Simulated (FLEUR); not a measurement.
# Fixed-spin-moment curve of GaNi with FLEUR, part 2 of 2

Wanted: E(M) for GaNi, with its minima.

FLEUR MaX-R8.1; PBE; all-electron FLAPW, Dirac cores, scalar-relativistic bands.

So far. Step 2 (Unconstrained state): After 23 cycles the seed has died away: no moment is left. Step 3 (No spin polarisation): Its energy lies -0.0 meV a cell from the free run's.

The database entry behind the starting cell differs from later determinations by our own check (about 0.2 % long), so it need not match the best structure at ambient conditions.

## (4) Moment fixed at 0.075 μB

Two Fermi energies hold the total moment; the run starts from the free run's density.

The input, inp.xml:

```
<?xml version="1.0" encoding="UTF-8" standalone="no"?>
<fleurInput fleurInputVersion="0.39">
   <comment>
      GaNi
   </comment>
   <calculationSetup>
      <cutoffs Kmax="3.6" Gmax="10.8" GmaxXC="10.8" numbands="0"/>
      <scfLoop itmax="120" minDistance="0.00002" maxIterBroyd="15" imix="Anderson" alpha="0.05" precondParam="0.0" spinf="2.0" sdNocoIR="T"/>
      <coreElectrons ctail="T" frcor="F" kcrel="0" coretail_lmax="0"/>
      <xcFunctional name="pbe" relativisticCorrections="F"/>
      <magnetism jspins="2" fixed_moment="0.075"/>
      <soc l_soc="F" theta="0.0" phi="0.0" spav="F"/>
      <expertModes spex="0" secvar="F"/>
      <geometryOptimization l_f="F" forcealpha="1.0" forcemix="BFGS" epsdisp="0.00001" epsforce="0.00001"/>
      <ldaU l_linMix="F" mixParam="0.05" spinf="1.0"/>
   </calculationSetup>
   <cell>
      <bzIntegration valenceElectrons="31.0" mode="hist" fermiSmearingEnergy="0.00183747">
         <kPointListSelection listName="default-1"/>
         <xi:include xmlns:xi="http://www.w3.org/2001/XInclude" href="kpts.xml"> </xi:include>
      </bzIntegration>
      <xi:include xmlns:xi="http://www.w3.org/2001/XInclude" href="sym.xml"> </xi:include>
      <bulkLattice scale="1.0">
         <bravaisMatrix>
            <row-1>    5.4537495955955997     0.0000000000000000     0.0000000000000000</row-1>
            <row-2>    0.0000000000000000     5.4537495955955997     0.0000000000000000</row-2>
            <row-3>    0.0000000000000000     0.0000000000000000     5.4537495955955997</row-3>
         </bravaisMatrix>
      </bulkLattice>
   </cell>
   <atomSpecies>
      <species name="Gallium (Ga)" element="Ga" atomicNumber="31">
         <mtSphere radius="2.3" gridPoints="761" logIncrement="0.016"/>
         <atomicCutoffs lmax="8" lnonsphr="6"/>
         <electronConfig flipSpins="F">
            <coreConfig>(1s1/2) (2s1/2) (2p1/2) (2p3/2) (3s1/2) (3p1/2) (3p3/2)</coreConfig>
            <valenceConfig>(4s1/2) (3d3/2) (3d5/2) (4p1/2) (4p3/2)</valenceConfig>
            <stateOccupation state="(4p1/2)" spinUp="0.166667" spinDown="0.166667"/>
            <stateOccupation state="(4p3/2)" spinUp="0.333333" spinDown="0.333333"/>
         </electronConfig>
         <energyParameters s="4" p="4" d="3" f="4"/>
      </species>
      <species name="Nickel (Ni1.001" element="Ni" atomicNumber="28">
         <mtSphere radius="2.3" gridPoints="761" logIncrement="0.016"/>
         <atomicCutoffs lmax="8" lnonsphr="6"/>
         <electronConfig flipSpins="F">
            <coreConfig>(1s1/2) (2s1/2) (2p1/2) (2p3/2)</coreConfig>
            <valenceConfig>(3s1/2) (3p1/2) (3p3/2) (4s1/2) (3d3/2) (3d5/2)</valenceConfig>
            <stateOccupation state="(3d3/2)" spinUp="1.6" spinDown="1.6"/>
            <stateOccupation state="(3d5/2)" spinUp="2.9005" spinDown="1.8995"/>
         </electronConfig>
         <energyParameters s="4" p="4" d="3" f="4"/>
         <lo type="SCLO" l="0" n="3" eDeriv="0"/>
         <lo type="SCLO" l="1" n="3" eDeriv="0"/>
      </species>
   </atomSpecies>
   <atomGroups>
      <atomGroup species="Gallium (Ga)">
         <relPos label="                   1">.0000000000 .0000000000 .0000000000</relPos>
         <force calculate="T" relaxXYZ="TTT"/>
      </atomGroup>
      <atomGroup species="Nickel (Ni1.001">
         <relPos label="                   2">1.000/2.000 1.000/2.000 1.000/2.000</relPos>
         <force calculate="T" relaxXYZ="TTT"/>
      </atomGroup>
   </atomGroups>
   <output dos="F" band="F" slice="F">
      <bandDOS minEnergy="-.5*Htr" maxEnergy="0.5*Htr" sigma="0.015" storeEVData="T"/>
      <plotting iplot="0" polar="F">
         <plot TwoD="T" vec1="  1.0  0.0  0.0" vec2="  0.0  1.0  0.0" vec3="  0.0  0.0  1.0" zero="  0.0  0.0  0.0" file="plot"/>
      </plotting>
      <moessbauerParams electricFieldGradient="F" isomerShift="F" coreHyperfine="F" valenceHyperfine="F"/>
   </output>
</fleurInput>
```

The run is started by

```bash
OMP_NUM_THREADS=1 mpirun -n 4 fleur_MPI > fleur.log
```

The program printed:

```text
[banner, memory and clock lines left out]
Welcome to FLEUR        (www.flapw.de)
      MaX-Release 8.1          (www.max-centre.eu)

 ========== k-point set info ==========
 Selected k-point list: default-1
 k-point list type: mesh
 12 x 12 x 12
 Number of k points: 84

 [... set-up left out ...]
 Iteration:     1   Distance:       1.59113372 me/bohr^3
 Iteration:     2   Distance:       1.52270850 me/bohr^3
 Iteration:     3   Distance:       0.09005035 me/bohr^3
 Iteration:     4   Distance:       0.07861837 me/bohr^3
 Iteration:     5   Distance:       0.01761988 me/bohr^3
 Iteration:     6   Distance:       0.01349800 me/bohr^3
 Iteration:     7   Distance:       0.00315587 me/bohr^3
 Iteration:     8   Distance:       0.00102265 me/bohr^3
 Iteration:     9   Distance:       0.00087898 me/bohr^3
 Iteration:    10   Distance:       0.00021393 me/bohr^3
 Iteration:    11   Distance:       0.00002496 me/bohr^3
 Iteration:    12   Distance:       0.00002120 me/bohr^3
 Iteration:    13   Distance:       0.00000455 me/bohr^3

 ********************************************************************
 Run finished successfully
 Stop message:
   all done
 ********************************************************************

--- out.xml (last complete iteration) ---
<iteration numberForCurrentRun="   13" overallNumber="   36">
         [... left out ...]
         <bandgap value="0.1443086432" units="eV"/>
         <sumValenceSingleParticleEnergies value="-8.6863875052" units="Htr"/>
         <bandgap value="0.0949389602" units="eV"/>
         <sumValenceSingleParticleEnergies value="-17.3798817614" units="Htr"/>
         <FermiEnergy value="0.3669391615" units="Htr"/>
         <FixedTotalMoment fermiEnergyUp="0.3708306379" fermiEnergyDown="0.3669391615" units="Htr"/>
         [... left out ...]
         <magneticMomentsInMTSpheres units="muBohr">
            <globalMagMoment atomType="1" vec="0.00000   0.00000   0.00761"/>
            <globalMagMoment atomType="2" vec="0.00000   0.00000   0.06086"/>
         </magneticMomentsInMTSpheres>
         [... left out ...]
         <totalEnergy value="    -3464.9731224068" units="Htr">
            <sumOfEigenvalues value="    -1982.7613403231">
               <coreElectrons value="-1965.3814585617"/>
               <valenceElectrons value="-17.3798817614"/>
            </sumOfEigenvalues>
         [... left out ...]
            <freeEnergy value="-3464.9733892876"/>
            <extrapolationTo0K value="-3464.9732558472"/>
         </totalEnergy>
         <densityConvergence units="me/bohr^3">
            <chargeDensity spin="1" distance="0.0000026214"/>
            <chargeDensity spin="2" distance="0.0000035074"/>
            <overallChargeDensity distance="0.0000045497"/>
            <spinDensity distance="0.0000042008"/>
         </densityConvergence>
      </iteration>
```

Wall time 7.9 s (4 MPI ranks of Intel Xeon Platinum 8375C at 2.90GHz (Ice Lake), shared host); peak memory 0.2 GiB; 31 s of CPU time.

Numbers from this step:

```
magnetization : 0.075 μB
```

Its energy lies +1.8 meV a cell from the free run's.

## (5) Moment fixed at 0.15 μB

inp.xml: that of step 4 with these lines changed.

```diff
@@ -10,3 +10,3 @@
       <xcFunctional name="pbe" relativisticCorrections="F"/>
-      <magnetism jspins="2" fixed_moment="0.075"/>
+      <magnetism jspins="2" fixed_moment="0.15"/>
       <soc l_soc="F" theta="0.0" phi="0.0" spav="F"/>
```

The program printed:

```text
[banner, memory and clock lines left out]
Welcome to FLEUR        (www.flapw.de)
      MaX-Release 8.1          (www.max-centre.eu)

 ========== k-point set info ==========
 Selected k-point list: default-1
 k-point list type: mesh
 12 x 12 x 12
 Number of k points: 84

 [... set-up left out ...]
 Iteration:     1   Distance:       3.18076572 me/bohr^3
 Iteration:     2   Distance:       3.04354554 me/bohr^3
 Iteration:     3   Distance:       0.29767408 me/bohr^3
 Iteration:     4   Distance:       0.15899272 me/bohr^3
 Iteration:     5   Distance:       0.06839864 me/bohr^3
[...]
<sumOfEigenvalues value="    -1982.7632204330">
               <coreElectrons value="-1965.3815349584"/>
               <valenceElectrons value="-17.3816854746"/>
            </sumOfEigenvalues>
         [... left out ...]
            <freeEnergy value="-3464.9731522660"/>
            <extrapolationTo0K value="-3464.9730255424"/>
         </totalEnergy>
         <densityConvergence units="me/bohr^3">
            <chargeDensity spin="1" distance="0.0000029408"/>
            <chargeDensity spin="2" distance="0.0000029985"/>
            <overallChargeDensity distance="0.0000032361"/>
            <spinDensity distance="0.0000049806"/>
         </densityConvergence>
      </iteration>
```

Run time: 7.9 s. Hardware: 4 MPI ranks; peak memory 0.2 GiB; 31 s of CPU time.

This step gave:

| Item | Value |
| --- | --- |
| magnetization | 0.15 μB |

Its energy lies +8.3 meV a cell from the free run's.

## (6) Moment fixed at 0.225 μB

inp.xml: that of step 5 with these lines changed.

```diff
@@ -10,3 +10,3 @@
       <xcFunctional name="pbe" relativisticCorrections="F"/>
-      <magnetism jspins="2" fixed_moment="0.15"/>
+      <magnetism jspins="2" fixed_moment="0.225"/>
       <soc l_soc="F" theta="0.0" phi="0.0" spav="F"/>
```

The program printed:

```text
[banner, memory and clock lines left out]
Welcome to FLEUR        (www.flapw.de)
      MaX-Release 8.1          (www.max-centre.eu)

 ========== k-point set info ==========
 Selected k-point list: default-1
 k-point list type: mesh
 12 x 12 x 12
 Number of k points: 84

 [... set-up left out ...]
 Iteration:     1   Distance:       4.70028548 me/bohr^3
 Iteration:     2   Distance:       4.49620556 me/bohr^3
 Iteration:     3   Distance:       0.72171367 me/bohr^3
 Iteration:     4   Distance:       0.24099674 me/bohr^3
 Iteration:     5   Distance:       0.16665828 me/bohr^3
[...]
<sumOfEigenvalues value="    -1982.7645709878">
               <coreElectrons value="-1965.3804846179"/>
               <valenceElectrons value="-17.3840863700"/>
            </sumOfEigenvalues>
         [... left out ...]
            <freeEnergy value="-3464.9726969290"/>
            <extrapolationTo0K value="-3464.9725583150"/>
         </totalEnergy>
         <densityConvergence units="me/bohr^3">
            <chargeDensity spin="1" distance="0.0000042340"/>
            <chargeDensity spin="2" distance="0.0000061990"/>
            <overallChargeDensity distance="0.0000070583"/>
            <spinDensity distance="0.0000079303"/>
         </densityConvergence>
      </iteration>
```

Elapsed: 8.4 s, on 4 MPI ranks; peak memory 0.2 GiB.

This step gave:

```
magnetization : 0.225 μB
```

Its energy lies +20.7 meV a cell from the free run's.

## (7) All moments

The other moments were run in the same way.

Table of energy over the lowest by total spin moment:

```csv
total spin moment (μB a cell),energy over the lowest (meV a cell)
0.000,0
0.000,0.00226
0.075,1.85
0.150,8.30
0.225,20.7
0.300,38.5
0.375,60.5
0.450,86.8
0.525,120
0.600,161
```

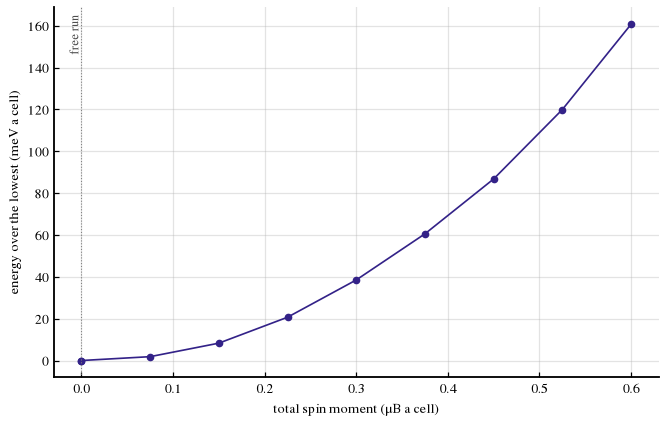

Energy over the lowest, plotted against total spin moment.

Moment, largest sphere moment against total spin moment:

| total spin moment (μB a cell) | moment, largest sphere moment (μB) |
| --- | --- |
| 0.000 | 0 |
| 0.000 | 0 |
| 0.075 | 0.0609 |
| 0.150 | 0.122 |
| 0.225 | 0.181 |
| 0.300 | 0.240 |
| 0.375 | 0.297 |
| 0.450 | 0.353 |
| 0.525 | 0.407 |
| 0.600 | 0.462 |

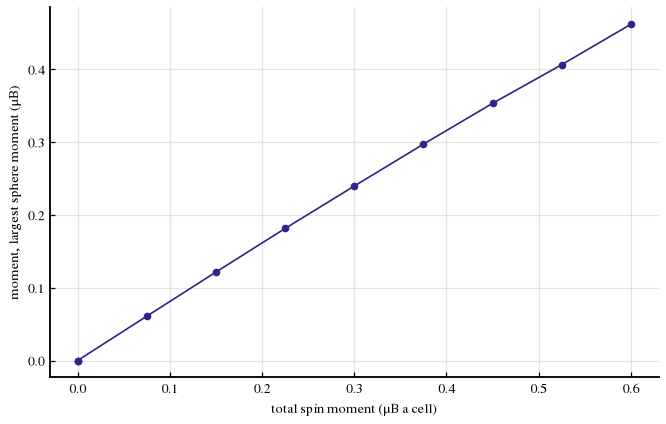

Moment, largest sphere moment against total spin moment.

## (8) Results

* moment of the free run: 2.0e-7 μB a cell
* moment of the lowest point: 0 μB a cell
* energy of the spinless run: 0 meV a cell over the lowest

The curve is lowest at zero moment. The free run fell to the same state without moments. Opposed orders, which also have no total moment, were not run.

[Logs and program files are shortened in this print: banners, set-up blocks, solver, clock and traceback lines can be left out without a mark of their own.]

[Logs are printed without paths, hosts, clocks, repeated set-up lines and the standing remarks that a program may print on its own settings, such as how far it seeks lower states.]

[Hosts, paths, dates, database ids (printed as entryN), source tags and the programs' standing remarks are cut or masked in the printed files.]

[Where a cell is said to come from a database of computed structures, the database is the Materials Project.]
